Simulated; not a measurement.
# Ca2RuO4: the spin model worked by hand

Given the computed couplings of Ca2RuO4, work out by hand what they imply, and check the program's own numbers.

Main program and level: unnamed code; PBEsol with U = 2 eV on Ru d; plane-wave spin-polarised DFT, collinear, default PAW files, exchange couplings from one run's states.

**Measured values to reproduce.**

For Ca2RuO4, orthorhombic S-Pbca layered perovskite (stoichiometric floating-zone single crystal), “Filling Control of the Mott Insulator Ca2RuO4” (2000, arxiv:cond-mat/0008331) gives, by SQUID dc magnetization: ordering temperature (Neel temperature of canted antiferromagnetic order) 113 K.

In doubt: warnings of the run leave room for a lower electronic state (in some of the runs), so energies may not be the lowest and differences between runs may mislead; couplings from runs with rigid moments are approximate, which bears on exchange couplings and what follows from them.

## Step 1: The structure

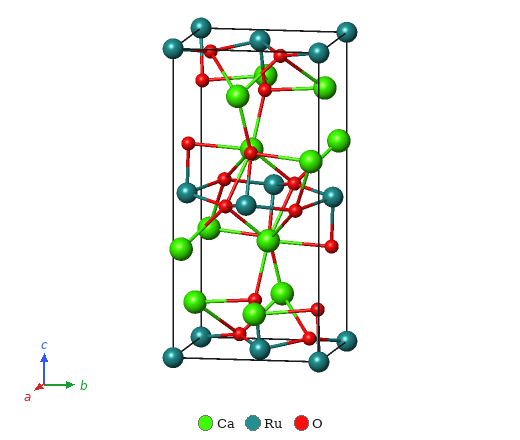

The starting structure, seen slightly off an axis (calcium green, ruthenium teal, oxygen red). Bonds to atoms that aren't drawn are left out. Some periodic images of atoms are drawn too.

## Step 2: What the run gave

The input, input.yaml:

```yaml
crystal:
  lattice:
    - [5.3945, 0.0, 0.0]
    - [0.0, 5.5999, 0.0]
    - [0.0, 0.0, 11.7653]
  atoms:
    - { symbol: Ca, position: [0.0042, 0.0559, 0.3524] }
    - { symbol: Ca, position: [0.4958, 0.9441, 0.8524] }
    - { symbol: Ca, position: [0.5042, 0.4441, 0.6476] }
    - { symbol: Ca, position: [0.9958, 0.5559, 0.1476] }
    - { symbol: Ca, position: [0.9958, 0.9441, 0.6476] }
    - { symbol: Ca, position: [0.5042, 0.0559, 0.1476] }
    - { symbol: Ca, position: [0.4958, 0.5559, 0.3524] }
    - { symbol: Ca, position: [0.0042, 0.4441, 0.8524] }
    - { symbol: Ru, position: [0.0, 0.0, 0.0], spin: 1.0 }
    - { symbol: Ru, position: [0.5, 0.0, 0.5], spin: -1.0 }
    - { symbol: Ru, position: [0.5, 0.5, 0.0], spin: -1.0 }
    - { symbol: Ru, position: [0.0, 0.5, 0.5], spin: 1.0 }
    - { symbol: O, position: [0.1961, 0.3018, 0.0264] }
    - { symbol: O, position: [0.3039, 0.6982, 0.5264] }
    - { symbol: O, position: [0.6961, 0.1982, 0.9736] }
    - { symbol: O, position: [0.8039, 0.8018, 0.4736] }
    - { symbol: O, position: [0.8039, 0.6982, 0.9736] }
    - { symbol: O, position: [0.6961, 0.3018, 0.4736] }
    - { symbol: O, position: [0.3039, 0.8018, 0.0264] }
    - { symbol: O, position: [0.1961, 0.1982, 0.5264] }
    - { symbol: O, position: [0.9327, 0.9782, 0.1645] }
    - { symbol: O, position: [0.5673, 0.0218, 0.6645] }
    - { symbol: O, position: [0.4327, 0.5218, 0.8355] }
    - { symbol: O, position: [0.0673, 0.4782, 0.3355] }
    - { symbol: O, position: [0.0673, 0.0218, 0.8355] }
    - { symbol: O, position: [0.4327, 0.9782, 0.3355] }
    - { symbol: O, position: [0.5673, 0.4782, 0.1645] }
    - { symbol: O, position: [0.9327, 0.5218, 0.6645] }
magnetization:
  spin_polarized: true
kpoints:
  mp_grid: { grid: [4, 4, 2] }
  band_path:
    path:
      - [0.0, 0.0, 0.0]
      - [0.5, 0.0, 0.0]
      - [0.5, 0.5, 0.0]
      - [0.0, 0.0, 0.0]
      - [0.0, 0.0, 0.5]
      - [0.5, 0.5, 0.5]
      - [0.0, 0.5, 0.0]
    npoints: 11
hamiltonian:
  xc: pbesol
  hubbard:
    sites: [{ species: Ru, l: d, u_eff: 2.0, starting_ns: occupation_matrices }]
scf:
  occupations: { method: fermi_dirac, width: 0.1 }
  lower_state_search: "off"
output:
  write_bands: true
  eigenstates:
    nscf_kmesh: { grid: [6, 6, 4] }
    top_band: c180
    exchange_couplings: { magnetic: [{ species: Ru }] }
checkpoint:
  read: ground.run
```

The run is started by

```console
$ dft run input.yaml --threads 32 --pin off --max-ram 92160MiB --backend cuda --events-out ev --progress --plain --runs-dir out --max-vram 78GiB
```

Numbers of over 12 decimals in the logs are rounded to 6 here.

The program printed:

```text
[...]
k-point 17 ↓: bands = ["-63.8261", "-63.8261", "-62.7875", "-62.7875", "-34.3525", "-34.3525", "-33.6404", "-33.6404", "-33.6030", "-33.6030", "-32.9660", "-32.9660", "-32.7058", "-32.7058", "-32.6827", "-32.6827", "-28.7557", "-28.7557", "-28.7528", "-28.7528", "-28.7459", "-28.7459", "-28.7428", "-28.7428", "-10.5287", "-10.5287", "-10.5100", "-10.5100", "-10.4483", "-10.4483", "-10.4310", "-10.4310", "-10.0667", [...]
Occupation matrices written to <dir>
[key lines of the parts left out:]
SCF converged after 15 iterations
```

Wall time 2.1 min (1 × NVIDIA GB200 with 32 threads of Arm Neoverse V2, shared host); peak memory 8.4 GiB; 12 min of CPU time.

This run about the antiferromagnetic state, at constrained moments, gave the couplings below. The convention is E = −Σ J_ij e_i·e_j over ordered pairs of unit vectors, so every pair counts twice and J > 0 favours parallel moments. The Ru atoms that carry the moments see the same couplings, so one of them stands for all; s is +1 for neighbours whose moment is parallel in this state and −1 for opposed ones.

```csv
distance (Å),neighbours z,s,J (meV)
3.89,4,-1,-5
5.39,2,+1,-0.23
5.60,2,+1,-0.287
6.47,4,-1,-0.215
```

Shells beyond 6.47 Å are left out: from this cut on the running sum stays, over the next shells, within 2.5 % of the sum out to 10.8 Å, so closeness to the program's value is partly built in; the exercise shows the formula.

## Step 3: The molecular field

In mean field each spin sees h = 2 J₀ m along its own direction, with J₀ = Σ z s J (the 2 comes from counting each pair twice). For classical unit spins m = coth x − 1/x with x = h/k_BT, which is x/3 for small x, so order sets in at k_BT = 2 J₀/3.

| distance (Å) | z × s × J | term (meV) | running J₀ (meV) | 2 J₀/3k_B (K) |
| --- | --- | --- | --- | --- |
| 3.89 | 4 × (-1) × (-5) | 20 | 20 | 155 |
| 5.39 | 2 × (+1) × (-0.23) | -0.46 | 19.5 | 151 |
| 5.60 | 2 × (+1) × (-0.287) | -0.574 | 19.0 | 147 |
| 6.47 | 4 × (-1) × (-0.215) | 0.86 | 19.8 | 153 |

With k_B = 0.08617 meV/K: T = 2 × 19.83 / (3 × 0.08617) = 153 K. The program, summing all shells, gives 151 K.

## Step 4: Energies of other orders

The energy of a collinear order is −Σ z s J a spin, with the signs s of that order. Summed by program over every pair out to 10.8 Å, against the free energies of self-consistent runs at a smearing of 0.1 eV (meV a magnetic atom, above «antiferro +−−+»; q in fractions of the reciprocal vectors of the smallest cell):

| typed order | from the couplings | self-consistent | largest moment (μB) |
| --- | --- | --- | --- |
| antiferro ++−− | 0.573 | 0.468 | 1.04 |
| ferri +++− | 20.3 | 10.4 | 1.07 |
| antiferro +−+− | 39.0 | 20.4 | 1.07 |
| ferro ++++ | 41.6 | 22.9 | 1.07 |

## Step 5: Summary of results

* J₀ from the table: 19.8 meV
* mean-field temperature by hand: 153 K
* mean-field temperature of the program: 151 K

The table gives J₀ = 19.8 meV and a mean-field temperature of 153 K, 1.4 % from the program's value. Summed by distance, the neighbours at 3.89 Å support the order most, with 20 meV. The negative terms, 2 of 4, work against the order and lower J₀ by 1.03 meV together. The couplings miss the energies of the other orders by up to 94 %; leaving out the last 1 Å of pairs moves the sums by up to 0.0150 meV. Fluctuations lower the estimate: 66.9 K by Tyablikov, against 151 K in mean field. Possible causes of the miss against experiment: the U used is a customary value (see the range over U); classical spins order lower than quantum ones.

Caveats: The temperatures are classical; the common factor (S+1)/S = 2 would raise each of them, so which level comes nearest to experiment can rest on a cancellation. In sibling runs with other settings (the kind of rotation, the Hubbard U and the functional; 5 of 5 at rigid moments) the mean-field temperature, where this order stays the lowest by its couplings, runs from 126 to 193 K; it is not, or not firmly, in 1 (U = 0). This exercise is set only for crystals whose listed pairs give the program's mean-field value within 4 %, so that agreement is no test of the method. Temperatures are for classical spins of fixed length. The cell is a database entry; whether it is the phase that this substance takes at low temperature was not checked, so the results belong to this structure alone. The self-consistent state leaves out spin–orbit coupling, though moments sit on 4d or 5d atoms. The program's own search for lower states was off in the run that this rests on.

Calculation against experiment:

| quantity | measured | mean field, by hand | Tyablikov |
| --- | --- | --- | --- |
| ordering temperature (K) | 113 | 153 (+35.7 %) | 67 (-40.8 %) |

Measured values from arxiv:cond-mat/0008331 (2000).

Verdict: For the ordering temperature, of the levels listed nearest comes mean field, by hand (+35.7 %) and farthest Tyablikov (-40.8 %). No cell relaxation is part of this session.

[Logs and program files are shortened in this print: banners, set-up blocks, solver, clock and traceback lines can be left out without a mark of their own.]

[Logs are printed without paths, hosts, clocks, repeated set-up lines and the standing remarks that a program may print on its own settings, such as how far it seeks lower states.]

[Hosts, paths, dates, database ids (printed as entryN), source tags and the programs' standing remarks are cut or masked in the printed files.]

[Where a cell is said to come from a database of computed structures, the database is the Materials Project.]
